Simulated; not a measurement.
# How NbC (Niobocarbide, Fm-3m) expands on warming

How much does NbC (Niobocarbide) expand with temperature?

Method: DFT PBEsol, scalar-relativistic, plane waves, PAW; PAW set soft_1.

## 1. Set-up

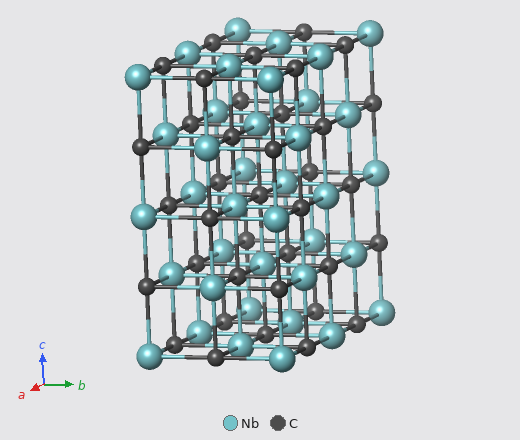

The starting structure, seen slightly off an axis (niobium teal, carbon dark grey). 2×1×2 cells are drawn. This picture shows the conventional cell, with its axes. Some periodic images of atoms are drawn too.

As a file:

```cif
data_structure
_symmetry_space_group_name_H-M 'Fm-3m'
_symmetry_Int_Tables_number 225
_cell_length_a 4.4691
_cell_length_b 4.4691
_cell_length_c 4.4691
_cell_angle_alpha 90.000
_cell_angle_beta 90.000
_cell_angle_gamma 90.000
_cell_volume 89.26
loop_
_atom_site_label
_atom_site_type_symbol
_atom_site_symmetry_multiplicity
_atom_site_Wyckoff_symbol
_atom_site_fract_x
_atom_site_fract_y
_atom_site_fract_z
_atom_site_occupancy
Nb1 Nb 4 a 0.00000 0.00000 0.00000 1
C1 C 4 b 0.50000 0.00000 0.00000 1
```

## 2. Probe on a coarse mesh

A cheap single point shows whether the cell is a metal or an insulator and how far it is from rest; that sets the k-mesh and the occupations of what follows.

The input, input.yaml:

```yaml
crystal:
  lattice:
    - [0.0, 2.23455, 2.23455]
    - [2.23455, 0.0, 2.23455]
    - [2.23455, 2.23455, 0.0]
  atoms:
    - { symbol: Nb, position: [0.0, 0.0, 0.0] }
    - { symbol: C, position: [0.5, 0.5, 0.5] }
kpoints:
  mp_grid: { grid: [8, 8, 8] }
hamiltonian:
  xc: pbesol
  pseudopotentials: { kind: paw, paw: { folder: soft_1 }, xc_functional: pbe }
scf:
  occupations: { method: gaussian, width: 0.1 }
  lower_state_search: "off"
output:
  forces: true
  stress: true
  eigenvalues: true
```

Launch:

```
> dft run input.yaml --threads 8 --pin off --max-ram 16384MiB --backend cpu --events-out ev --progress --plain --runs-dir out
```

Numbers of over 12 decimals in the logs are rounded to 6 here.

The log of the run:

```text
Engine: dft, aarch64-unknown-linux-gnu
Pseudopotentials: kind: paw
Pseudopotential: Nb, paw, valence charge 13, recommended cutoff 420 eV (normal), soft_1/Nb.paw
Pseudopotential: C, paw, valence charge 4, recommended cutoff 420 eV (normal), soft_1/C.paw
Functional definition: PBEsol
  exchange = pbesol_x
  correlation = pbesol_c
Crystal: 2 atoms, lattice volume = 22.315 Å³
Basis set: ecut = 420 eV, 411 PW (Γ), exchange–correlation on 48×48×48 points (8 copies of the dense FFT grid, shifted against one another)
Bands: 13, of which v1, the nominal top of the filled ones, is band 9 counted from 1 (8 counted from 0)
Symmetry: 48 space group operations
Space group: Fm-3m (ITA 225), of the structure as read, at distance tolerance 2.8e-5 Å
k-points: 29 of 512
Non-local potential: Nb, projectors of the file, l = 0: 3, l = 1: 2, l = 2: 2, l = 3: 1
Non-local potential: C, projectors of the file, l = 0: 2, l = 1: 2, l = 2: 1
PAW form: soft (Blöchl's): semilocal exchange-correlation on the pseudo side does not see the compensation charge
PAW frozen core: Nb, regenerated for the run's functional, and the local potential with it (the file was generated under x = pbe(κ = 0.804, μ = 0.219515), c = pbe(β = 0.066725))
PAW frozen core: C, regenerated for the run's functional, and the local potential with it (the file was generated under x = pbe(κ = 0.804, μ = 0.219515), c = pbe(β = 0.066725))
PAW one-centre angular grid: Nb, 590 points (default); XC on 64 Gauss nodes
PAW one-centre angular grid: C, 110 points (default); XC on 64 Gauss nodes
Initial density: superposition of atomic densities (chi_scale 0.1, normalization cell, long waves kept (reshape's long-wave potential 0.00 eV rms))
Initial wavefunctions: pseudopotential atomic-orbital guess
Functional: x = pbesol(κ = 0.804, μ = 0.123457), c = pbesol(β = 0.046)
SCF iter   1: F=—  HF=-4745.536352 eV  |F-HF|=—  |Δ(HF+E_count)|=         —  Δρ=1.58e-1  dr2=8.22e0  ethr=3.10e-3  ⟨swp⟩=5.0  Hψ=1831  notcnv=0
preconditioner: auto → none  [metal: Δε(μ)=0.050 eV  Ē_g=10.651 eV  σ=0.100 eV  W_gap=0.27  n_scr=8 (ndim 8)  ℏωp=23.6 eV  f_vac=0.000  D(μ)=1.76/eV (n_scr^D=14)  sad-step TF]
SCF iter   2: F=—  HF=-4744.486406 eV  |F-HF|=—  |Δ(HF+E_count)|=    1.05e0  Δρ=1.13e-1  dr2=4.22e0  ethr=3.10e-3  ⟨swp⟩=2.1  Hψ=737  notcnv=0  defer=11
SCF iter   3: F=—  HF=-4743.440891 eV  |F-HF|=—  |Δ(HF+E_count)|=    1.05e0  Δρ=2.19e-2  dr2=1.51e-1  ethr=3.10e-3  ⟨swp⟩=2.6  Hψ=715  notcnv=0  defer=11
SCF iter   4: F=—  HF=-4743.408174 eV  |F-HF|=—  |Δ(HF+E_count)|=   3.27e-2  Δρ=1.15e-3  dr2=7.25e-5  ethr=8.86e-4  ⟨swp⟩=5.1  Hψ=3284  notcnv=0  defer=14
automatic band count: the SCF goes on with 17 bands, as 13 were too few: the levels above may hold too much charge
SCF iter   5: F=—  HF=-4743.407994 eV  |F-HF|=—  |Δ(HF+E_count)|=   1.80e-4  Δρ=2.34e-4  dr2=6.02e-6  ethr=4.26e-7  ⟨swp⟩=2.3  Hψ=983  notcnv=0  defer=14
SCF iter   6: F=—  HF=-4743.407997 eV  |F-HF|=—  |Δ(HF+E_count)|=   3.01e-6  Δρ=4.10e-5  dr2=4.92e-7  ethr=3.54e-8  ⟨swp⟩=2.6  Hψ=628  notcnv=0  defer=14
SCF iter   7: F=-4743.407997 eV  HF=-4743.407997 eV  |F-HF|=1.21e-8  |Δ(HF+E_count)|=   1.32e-7  Δρ=7.35e-6  dr2=1.49e-8  ethr=5.88e-10  ⟨swp⟩=7.3  Hψ=2171  notcnv=0
SCF 1 converged in 7 iterations: F = -4743.407997 eV  dr2 = 1.49e-8
  greatest PAW one-centre occupation: 0.998 electrons in one spin orbital (limit 2), on the Nb atom at site 0 (counted from 0), in its partial waves of l = 0
SCF converged after 7 iterations
Free energy (F): -4743.407997 eV
Harris-Foulkes:  -4743.407997 eV  (|F-HF|=1.21e-8)
Internal energy: -4743.403741 eV  (E = F + TS)
E sigma→0 (E₀):  -4743.405869 eV
Entropy (-TS):   -0.004256 eV (-2.128 meV/atom)
Fermi energy:    18.834750 eV
--- Per-component energies (eV) ---
  E_band       = -33.773703
  E_kinetic    = 459.853767
  E_local      = -649.113285  (includes V_loc(G=0)·N_el)
  E_nonlocal   = 117.278619
  E_hartree    = 211.548190
  E_xc         = -212.817931
  E_vxc        = -259.849546  (∫ρ·V_xc dr)
  E_paw        = -3121.313302  (= ΣΔE_a)
  E_vpaw       = -125.036837  (= ΣTr[D̂ρ^β])
  E_aug_tail   = 0.000049  (compensation charges beyond the density's cutoff)
  E_ewald      = -1549.049658
  E_core_change = 0.209810  (= ΣΔE_core)
  E_smearing   = -0.004256  (= −TS)
  E_closure    = 0.000000  (closes the sum)
  Σ components = -4743.407997   (vs F -4743.407997, Δ=0.00e0)
--- Forces (eV/Å), atoms counted from 1 ---
  atom   1  Nb    -0.00000000     0.00000000    -0.00000000
  atom   2  C      0.00000000     0.00000000     0.00000000
  max |Σ_I F_I| component: 2.30e-30 eV/Å
--- Stress (GPa, compression-positive) ---
       -4.007964       0.000000       0.000000
       -0.000000      -4.007964       0.000000
       -0.000000      -0.000000      -4.007964
  P = ⅓ Tr σ = -4.0080 GPa (-40.080 kbar)
--- Band table (eV; the first three rows and the last of 29) ---
  k-point 0: bands = [... 5 lower, 17.3648, 17.3648, 17.3648, 18.4985, 18.4985, 18.4985, 19.0465, 19.0465, ... 4 higher]
  k-point 1: bands = [... 5 lower, 16.0256, 16.4253, 16.4253, 17.9636, 17.9636, 19.1278, 21.2977, 21.2977, ... 4 higher]
  k-point 2: bands = [... 5 lower, 14.0196, 14.8764, 14.8764, 18.9157, 18.9157, 19.8568, 24.0299, 24.0299, ... 4 higher]
  k-point 28: bands = [... 5 lower, 14.0552, 14.3017, 14.3017, 20.2405, 20.2405, 21.9581, 23.8995, 24.1381, ... 4 higher]
```

Wall time 0.93 s (8 threads of Arm Neoverse V1, shared host); peak memory 0.28 GiB.

The column dr2 measures how far the density is from self-consistency, as an energy; F and HF (Harris–Foulkes) agree once it is small.

Numbers from this step:

```yaml
pressure: -4.008 GPa
volume_per_atom: 11.16 Å³/atom
gap_on_the_k_mesh: 0 eV
```

The start is under -4.0 GPa at this level and looks like a metal on this mesh.

## 3. Finding the static equilibrium

The vibrations must be taken about the equilibrium of this functional, not about the starting cell, so the structure is relaxed.

Edit input.yaml of step 2 so:

```diff
@@ -9,3 +9,3 @@
 kpoints:
-  mp_grid: { grid: [8, 8, 8] }
+  mp_grid: { grid: [16, 16, 16] }
 hamiltonian:
@@ -20 +20,10 @@
   eigenvalues: true
+  write_density: true
+  write_potential: true
+  elf: true
+  volumetric_format: npy
+relax:
+  adjacent_minimum: "off"
+  f_tol: 0.005
+  max_steps: 80
+  cell: { stress_tol: 0.05 }
```

The log of the run:

```text
[...]
Crystal: 2 atoms, lattice volume = 22.315 Å³
Basis set: ecut = 420 eV, 411 PW (Γ), exchange–correlation on 48×48×48 points (8 copies of the dense FFT grid, shifted against one another)
Bands: 13, of which v1, the nominal top of the filled ones, is band 9 counted from 1 (8 counted from 0)
Symmetry: 48 space group operations
[...]
k-points: 145 of 4096
[...]
SCF iter   1: F=—  HF=-4745.556440 eV  |F-HF|=—  |Δ(HF+E_count)|=         —  Δρ=1.59e-1  dr2=8.34e0  ethr=3.10e-3  ⟨swp⟩=5.0  Hψ=9147  notcnv=0
[...]
SCF iter   7: F=-4743.414818 eV  HF=-4743.414818 eV  |F-HF|=1.61e-9  |Δ(HF+E_count)|=   1.98e-8  Δρ=2.68e-6  dr2=2.04e-9  ethr=8.56e-11  ⟨swp⟩=4.7  Hψ=9267  notcnv=0
SCF 1 converged in 7 iterations: F = -4743.414818 eV  dr2 = 2.04e-9
[...]
relax step   1: F+E_penalty+E_count = -4743.41481757 eV  Δ(F+E_penalty+E_count) = +0.000e0 eV  max|allowed force component| = 6.048e-30 eV/Å  Δτ_max = 0.0000 Å  P = -4.033 GPa  Ω = 22.315 Å³  (7 SCF iters, dr2 threshold 1.00e-7 eV, accepted)
Crystal: 2 atoms, lattice volume = 21.881 Å³
[...]
iter 1 solved again at ethr=3.89e-5 eV; its pass at ethr=3.10e-3 eV (dr2=6.61e-3 eV) is discarded
[...]
SCF iter   6: F=-4743.417829 eV  HF=-4743.417829 eV  |F-HF|=1.40e-10  |Δ(HF+E_count)|=  6.78e-10  Δρ=7.78e-7  dr2=1.67e-10  ethr=1.98e-11  ⟨swp⟩=4.8  Hψ=8796  notcnv=0
SCF 2 converged in 6 iterations: F = -4743.417829 eV  dr2 = 1.67e-10
relax step   2: F+E_penalty+E_count = -4743.41782855 eV  Δ(F+E_penalty+E_count) = -3.011e-3 eV  max|allowed force component| = 2.399e-30 eV/Å  Δτ_max = 0.0000 Å  P = +2.199 GPa  Ω = 21.881 Å³  energy of the carried Pulay correction = +3.844e-4 eV  (6 SCF iters, dr2 threshold 2.00e-7 eV, accepted)
Crystal: 2 atoms, lattice volume = 22.032 Å³
[...]
SCF iter   6: F=-4743.418705 eV  HF=-4743.418705 eV  |F-HF|=2.00e-11  |Δ(HF+E_count)|=  9.91e-11  Δρ=2.78e-7  dr2=2.16e-11  ethr=2.30e-12  ⟨swp⟩=4.1  Hψ=8150  notcnv=0
SCF 3 converged in 6 iterations: F = -4743.418705 eV  dr2 = 2.16e-11
relax step   3: F+E_penalty+E_count = -4743.41870474 eV  Δ(F+E_penalty+E_count) = -8.762e-4 eV  max|allowed force component| = 1.200e-30 eV/Å  Δτ_max = 0.0000 Å  P = -0.044 GPa  Ω = 22.032 Å³  energy of the carried Pulay correction = +2.496e-4 eV  (6 SCF iters, dr2 threshold 2.00e-7 eV, accepted)
[...]
relax step   4: F+E_penalty+E_count = -4743.41846501 eV  Δ(F+E_penalty+E_count) = +2.397e-4 eV  max|allowed force component| = 4.832e-30 eV/Å  Δτ_max = 0.0000 Å  P = -0.059 GPa  Ω = 22.032 Å³  stress off target by 5.93e-2 GPa  SCF on the basis re-selected at this cell (its energy is not comparable with the rows above)  (8 SCF iters)
[...]
relax step   5: F+E_penalty+E_count = -4743.41846938 eV  Δ(F+E_penalty+E_count) = -4.370e-6 eV  max|allowed force component| = 2.860e-30 eV/Å  Δτ_max = 0.0000 Å  P = -0.001 GPa  Ω = 22.028 Å³  energy of the carried Pulay correction = +3.617e-6 eV  (7 SCF iters, accepted)
[...]
SCF iter   1: F=—  HF=-4743.418461 eV  |F-HF|=—  |Δ(HF+E_count)|=         —  Δρ=1.50e-6  dr2=1.86e-10  ethr=2.57e-8  ⟨swp⟩=3.2  Hψ=15099  notcnv=0
eigensolver tolerance schedule: the retry pair's looser diagonalisation over-reported the residual by 23457.55 of it (diagonalisation noise at 0.24 of the residual, at the tolerance the schedule requests for it); recorded, not acted on — ethr = c·dr2/N_el stays at c = 1.0e-1
[...]
SCF iter   2: F=—  HF=-4743.418460 eV  |F-HF|=—  |Δ(HF+E_count)|=   1.49e-6  Δρ=7.20e-7  dr2=3.41e-11  ethr=1.10e-12  ⟨swp⟩=2.9  Hψ=3841  notcnv=0
[...]
SCF iter   7: F=-4743.418460 eV  HF=-4743.418460 eV  |F-HF|=0.00e0  |Δ(HF+E_count)|=  9.09e-13  Δρ=9.83e-10  dr2=2.67e-16  ethr=1.00e-12  ⟨swp⟩=1.9  Hψ=4723  notcnv=0
SCF 6 converged in 7 iterations: F = -4743.418460 eV  dr2 = 2.67e-16
relax step   6: F+E_penalty+E_count = -4743.41845952 eV  Δ(F+E_penalty+E_count) = +9.856e-6 eV  max|allowed force component| = 3.846e-30 eV/Å  Δτ_max = 0.0000 Å  P = -0.001 GPa  Ω = 22.028 Å³  stress off target by 7.86e-4 GPa  SCF on the basis re-selected at this cell (its energy is not comparable with the rows above)  (7 SCF iters)
[...]
SCF converged after 7 iterations
Free energy (F): -4743.418460 eV
[...]
Internal energy: -4743.414888 eV  (E = F + TS)
E sigma→0 (E₀):  -4743.416674 eV
Entropy (-TS):   -0.003572 eV (-1.786 meV/atom)
Fermi energy:    18.948956 eV
[...]
--- Stress (GPa, compression-positive) ---
       -0.000786      -0.000000      -0.000000
       -0.000000      -0.000786       0.000000
       -0.000000      -0.000000      -0.000786
  P = ⅓ Tr σ = -0.0008 GPa (-0.008 kbar)
--- Band table (eV; the first three rows and the last of 145) ---
  k-point 0: bands = [... 5 lower, 17.6153, 17.6153, 17.6153, 18.7608, 18.7608, 18.7608, 19.3318, 19.3318]
  k-point 1: bands = [... 5 lower, 17.1538, 17.4543, 17.4543, 18.1571, 18.1571, 19.0257, 20.2970, 20.2970]
  k-point 2: bands = [... 5 lower, 16.2632, 16.6659, 16.6659, 18.2244, 18.2244, 19.4035, 21.6083, 21.6083]
  k-point 144: bands = [... 5 lower, 14.2751, 14.5423, 14.5423, 20.5386, 20.5386, 22.3022, 24.2738, 24.5410]
--- Relaxed structure (4 steps of the walk, 4 accepted, 2 SCFs on fresh bases) ---
  F+E_penalty+E_count = -4743.41845952 eV   max|allowed force component| = 3.846e-30 eV/Å   (the final SCF, on the basis selected at the relaxed cell)
  cell:  # Å, volume = 22.0283 Å³
    - [0, 2.224933, 2.224933]
    - [2.224933, 0, 2.224933]
    - [2.224933, 2.224933, 0]
  atoms:
    - { symbol: Nb, position: [0, 0, 0] }
    - { symbol: C, position: [0.5, 0.5, 0.5] }
```

Run time: 3.7 s. Hardware: 8 threads; peak memory 0.37 GiB; 21 s of CPU time.

Relaxation path:

```csv
step,energy less that of the first step (eV),largest force component (eV/Å),pressure (GPa),volume (Å³)
1,0.0000,0.0000,-4.03,22.32
2,-0.0030,0.0000,2.20,21.88
3,-0.0039,0.0000,-0.04,22.03
4*,-0.0036,0.0000,-0.06,22.03
5,-0.0037,0.0000,0.00,22.03
6*,-0.0036,0.0000,0.00,22.03
```

Relaxation steps marked * repeat the geometry before them on a plane-wave basis chosen anew for their cell, so energy and pressure can jump there.

The run keeps the 48 symmetry operations that it works with, so distortions that break them were not tested.

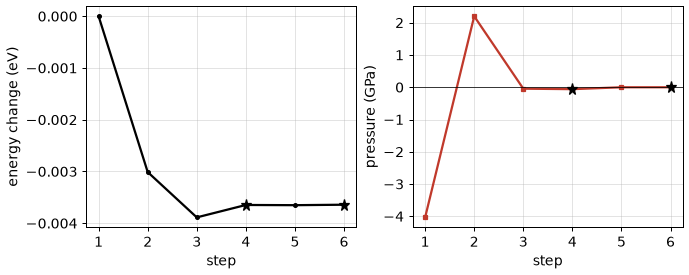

Energy and pressure along the relaxation. Stars mark steps on a basis chosen anew.

| conventional cell, symmetrised | before | after | change |
| --- | --- | --- | --- |
| a (Å) | 4.469 | 4.450 | -0.4 % |
| b (Å) | 4.469 | 4.450 | -0.4 % |
| c (Å) | 4.469 | 4.450 | -0.4 % |
| volume (Å³/atom) | 11.16 | 11.01 | -1.3 % |

The relaxed structure:

```
Nb C
1.0
     0.00000    2.22493    2.22493
     2.22493    0.00000    2.22493
     2.22493    2.22493    0.00000
Nb C
1 1
Direct
  0.00000 0.00000 0.00000
  0.50000 0.50000 0.50000
```

This step gave:

| Item | Value |
| --- | --- |
| pressure | -7.86e-4 GPa |
| volume per atom | 11.01 Å³/atom |

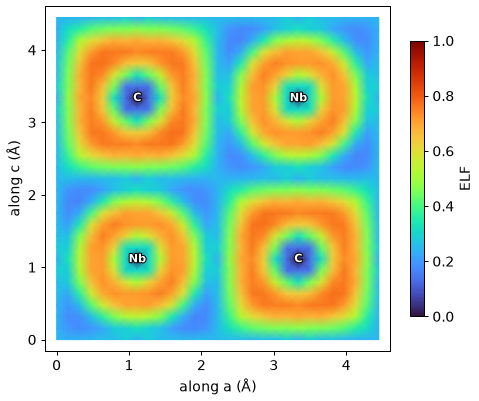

ELF in the ac plane of the conventional cell at fractional y = 0.000, with atoms of Nb and C within 0.2 Å of it. It is the smooth field of the valence electrons, not physical close to the nuclei. The map starts off the cell's origin, so that atoms lie inside it.

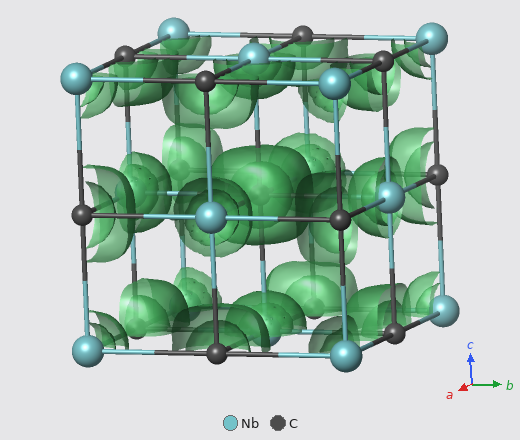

Surface of ELF = 0.7.

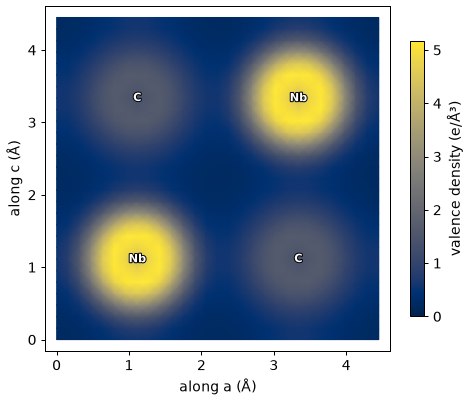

Valence density in the ac plane of the conventional cell at fractional y = 0.000, with atoms of Nb and C within 0.2 Å of it. It is the smooth field of the valence electrons, not physical close to the nuclei. The map starts off the cell's origin, so that atoms lie inside it.

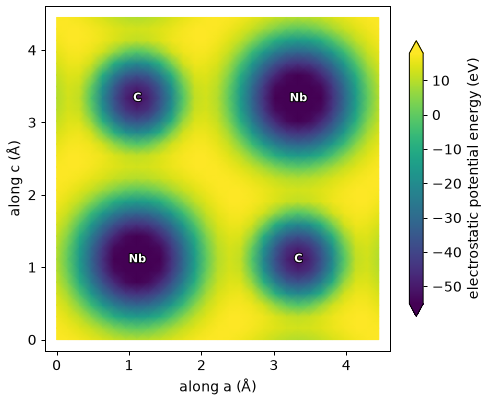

Electrostatic potential energy in the ac plane of the conventional cell at fractional y = 0.000, with atoms of Nb and C within 0.2 Å of it. With pseudopotentials it is smooth inside the atoms' cores, unlike the true potential. The map starts off the cell's origin, so that atoms lie inside it.

The relaxation ends with a pressure of 0.00 GPa.

## 4. Relaxing to small residual forces and stress

The relaxation is repeated with tighter thresholds on force and stress, since phonons are sensitive to what is left; a change of mesh or smearing in the input moves the cell too.

input.yaml, the sections that differ from step 3:

```yaml
crystal:
  lattice:
    - [0.0, 2.2249334337, 2.2249334337]
    - [2.2249334337, 0.0, 2.2249334337]
    - [2.2249334337, 2.2249334337, 0.0]
  atoms:
    - { symbol: Nb, position: [0.0, 0.0, 0.0] }
    - { symbol: C, position: [0.5, 0.5, 0.5] }
scf:
  occupations: { method: methfessel_paxton, width: 0.2 }
  lower_state_search: "off"
output:
  forces: true
  stress: true
  eigenvalues: true
relax:
  adjacent_minimum: "off"
  f_tol: 0.001
  max_steps: 60
  cell: { stress_tol: 0.01 }
# kpoints, hamiltonian: as in step 3
```

The log of the run:

```text
[...]
Crystal: 2 atoms, lattice volume = 22.028 Å³
Basis set: ecut = 420 eV, 411 PW (Γ), exchange–correlation on 48×48×48 points (8 copies of the dense FFT grid, shifted against one another)
Bands: 13, of which v1, the nominal top of the filled ones, is band 9 counted from 1 (8 counted from 0)
Symmetry: 48 space group operations
[...]
k-points: 145 of 4096
[...]
k-point 144: bands = [... 5 lower, 14.2763, 14.5435, 14.5435, 20.5402, 20.5402, 22.3040, 24.2757, 24.5431, ... 4 higher]
--- Relaxed structure (2 steps of the walk, 2 accepted, 1 SCFs on fresh bases) ---
[...]
cell:  # Å, volume = 22.0268 Å³
    - [0.0, 2.224882, 2.224882]
    - [2.224882, 0, 2.224882]
    - [2.224882, 2.224882, 0]
  atoms:
    - { symbol: Nb, position: [0, 0, 0] }
    - { symbol: C, position: [0.5, 0.5, 0.5] }
[key lines of the parts left out:]
SCF converged after 4 iterations
Free energy (F): -4743.416643 eV
Fermi energy:    18.956881 eV
P = ⅓ Tr σ = 0.0072 GPa (0.072 kbar)
```

Wall time 1.9 s (8 threads); peak memory 0.37 GiB.

Little changed from the start: no atom moved by 0.005 Å and no cell edge by 0.1 %.

Numbers from this step:

```yaml
pressure: 0.007223 GPa
```

The residual pressure is 0.0072 GPa, small enough for phonons.

(Part 1 of 2 ends here.)

[Logs are printed without paths, hosts, clocks, repeated set-up lines and the standing remarks that a program may print on its own settings, such as how far it seeks lower states.]

[Hosts, paths, dates, database ids (printed as entryN), source tags and the programs' standing remarks are cut or masked in the printed files.]

[A step with changed settings may run another functional than the one named; its input shows which.]
